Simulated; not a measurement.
**Single-point calculation of CSi$_{4}$ (charge +1)**

The run: single-point calculation of CSi$_{4}$, charge +1, multiplicity 2. Method and program: UKS PBE0-D4/def2-TZVP.

The geometry comes from this level: B3LYP-D4/def2-SVP.

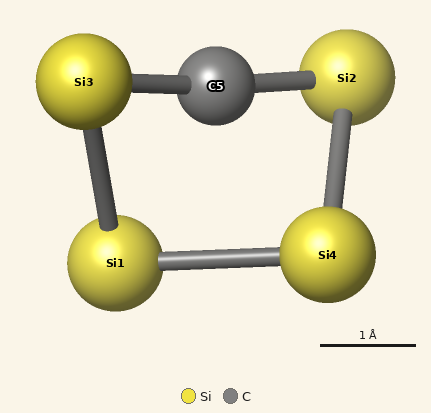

The structure as given in the input (ball-and-stick view, seen at a tilt; atoms are numbered from 1 in the order of the input).

### Input
```yaml
crystal:
  periodic: [false, false, false]
  atoms:
    - {symbol: Si, position_ang: [-0.489213, -0.448325, -1.476519]}
    - {symbol: Si, position_ang: [-0.863632, 1.137649, 1.309264]}
    - {symbol: Si, position_ang: [0.764085, -1.779451, 0.085388]}
    - {symbol: Si, position_ang: [0.634081, 1.383440, -0.554953]}
    - {symbol: C, position_ang: [-0.045320, -0.293314, 0.636810]}
basis:
  gaussian: {orbitals: def2-TZVP}
total_charge: 1
magnetization: {spin_polarized: true, initial_magnetization: 1}
hamiltonian: {xc: pbe0, dispersion: d4}
scf: {omitted_lower_state_checks: [starts]}
output: {orbitals: {seedname: orbitals}}
```

Run on 4 threads of Arm Neoverse V1, 23 GiB of memory available, shared host.

Run as:
```bash
dft run in.yaml --threads 4 --pin off --events-out ev --progress --plain --max-ram 4787MiB
```

### The program's output
```
Functional definition: PBE0
  name "PBE0"
  cite "Adamo & Barone, J. Chem. Phys. 110, 6158 (1999) doi:10.1063/1.478522"
  cite "Perdew, Burke & Ernzerhof, Phys. Rev. Lett. 77, 3865 (1996) doi:10.1103/PhysRevLett.77.3865"
  parent pbe
  parameter a = 0.25
  parameter kappa = 0.804
  parameter beta = 0.06672455060314922
  exchange = (1 - a)*pbe_x(kappa = kappa, mu = beta*pi^2/3) + a*exact_x
  correlation = pbe_c(beta = beta)
these checks for a lower state are left out or cut short: starts
1252 factors; their error is unknown
mean field evaluation 1: about -32495.3165 eV, gradient 7.4e1 eV
mean field evaluation 2: about -32378.5622 eV, gradient 1.2e2 eV
mean field evaluation 4: about -32510.4466 eV, gradient 3.8e1 eV
mean field evaluation 8: about -32522.6907 eV, gradient 4.6e-1 eV
mean field evaluation 16: about -32522.8292 eV, gradient 1.2e-2 eV
mean field evaluation 32: about -32522.8292 eV, gradient 2.3e-4 eV
mean field -32522.82919690 eV, -1195.1919282207 hartree, gradient 5.1e-6 eV, S^2 0.780731; 0 other end points of the search recorded, 0 dependent functions left out
reference -32522.82922509 eV, -1195.1919292567 hartree; 31, 30 occupied and 148, 149 virtual orbitals, 1252 factors
Total energy: -32523.10929316 eV, -1195.2022215684 hartree
Checks for a lower state left out: starts
```

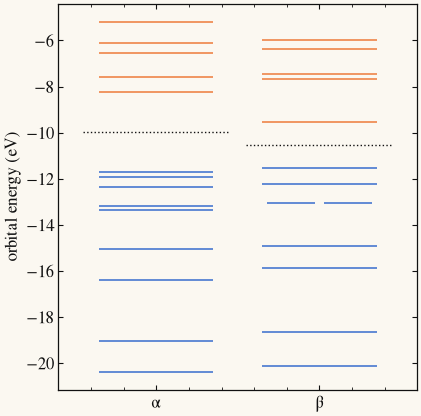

Orbital energies near the frontier for α and β spins; the dotted line parts filled from empty levels, and levels within 0.02 eV of each other stand side by side. α: highest filled −11.71 eV, lowest empty −8.23 eV, 3.48 eV apart; β: highest filled −11.54 eV, lowest empty −9.55 eV, 1.99 eV apart.

### Results in brief

| quantity | value |
| --- | --- |
| outcome | converged |
| total energy | −32523.1093 eV |
| mean-field energy | −32522.8292 eV |
| dispersion energy | −0.2801 eV |
| ⟨S²⟩ | 0.781 |
| SCF solution under orbital rotations | stable |
| HOMO (either spin) | −11.54 eV |
| LUMO (either spin) | −9.55 eV |
| wall time | 9.5 s (CPU time 36 s) |
| peak memory | 0.66 GiB |
